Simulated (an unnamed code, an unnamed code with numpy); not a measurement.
# C (Diamond): gap against imposed strain, fitted and tested on a withheld row

System: C (Diamond), 2 C in the cell. From the study “C (Diamond) under uniaxial strain along [110]”.

Method: DFT r2SCAN, scalar-relativistic, plane waves, PAW; PAW set soft_1 (unnamed code). Settings shared by all rows: cutoff 500 eV, 8×8×8 k-mesh. Under compression the gap changes by -81 meV for each per cent of compression (line through 5 points, worst residual 3 meV). Under tension the gap changes by -196 meV for each per cent of tension (line through 5 points, worst residual 3 meV). The strain splits the valence top: the next level lies 27 meV below it at -1 % and 85 meV below it at +1 %. Without spin–orbit coupling, spacings that are not well above its splitting, and the hole masses, are not those of the real crystal. Semilocal functionals usually give gaps that are too small, and light masses that are too light along with them.

Strain along [110] imposed, the two axes across it free; first free axis [1-10], second [001].

Results; the value marked ? is withheld:

```
imposed strain  gap (eV)
         -0.02         ?
        -0.015    4.2429
         -0.01    4.2844
        -0.005    4.3234
             0    4.3599
         0.005    4.2661
          0.01    4.1697
         0.015    4.0703
          0.02    3.9684
```

Q: Fit the rows given and predict the gap at imposed strain = -0.02.

**Law.** Strain of this kind splits degenerate edges, and another branch bounds the gap on each side of zero, so two straight lines meet in a kink at x = 0, where x is the imposed strain. In symbols, E_g = c0 + c1 min(x, 0) + c2 max(x, 0), with gap in eV.

**Fit.** Least squares on 8 rows gives c0 = 4.36293, c1 = 7.95273 and c2 = -19.5955.

```
imposed strain  computed      fit  computed − fit
        -0.015    4.2429  4.24364        -0.00074
         -0.01    4.2844  4.28340         0.00100
        -0.005    4.3234  4.32317         0.00023
             0    4.3599  4.36293        -0.00303
         0.005    4.2661  4.26495         0.00115
          0.01    4.1697  4.16698         0.00272
         0.015    4.0703  4.06900         0.00130
          0.02    3.9684  3.97102        -0.00262
```

The gap moves by -79.5 meV for each per cent of compression and by -196 meV for each per cent of tension.

**Prediction.** At imposed strain = -0.02 the law predicts 4.20388 eV. The computed value is 4.1987 eV, 0.00518 below the prediction (0.1 % of it). The row lies beyond the fitted rows, so this is an extrapolation. The miss is 2.8 times the rms residual of the fit, 0.00187.

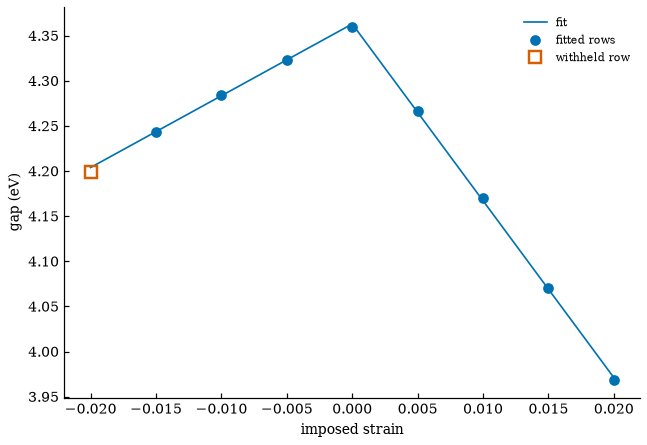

The rows, the fitted law and the withheld row.

Wall times in the study that this comes from, which may hold more runs than are used here (unnamed code, r2SCAN, C, 2 atoms, k-mesh 8×8×8, cutoff 500 eV), all on 4 threads of Intel Xeon at 2.70GHz, shared host:

| run | dense mesh | runs | wall time |
| --- | --- | --- | --- |
| SCF | – | 2 | 0.47 to 0.65 s each |
| cell relaxation | – | 2 | 1 to 1.6 s each |
| SCF, dense-mesh levels and bands, from a saved state | 16×16×16 | 1 | 1.1 s |
| SCF and states at listed k-points, from a saved state | – | 21 | 0.57 to 1.4 s each |
| relaxation of atoms | – | 19 | 2.4 to 6.7 s each |
| SCF, dense-mesh levels and bands, from a saved state | 8×8×8 | 8 | 1.1 to 1.5 s each |

Each time is that of one step. Some steps read the files of earlier runs, which need not all be listed here.

[Launcher and loader lines and one remark on files are left out of these logs.]

[Logs are printed without paths, hosts, clocks, repeated set-up lines and the standing remarks that a program may print on its own settings, such as how far it seeks lower states.]

[Hosts, paths, dates, database ids (printed as entryN), source tags and the programs' standing remarks are cut or masked in the printed files.]
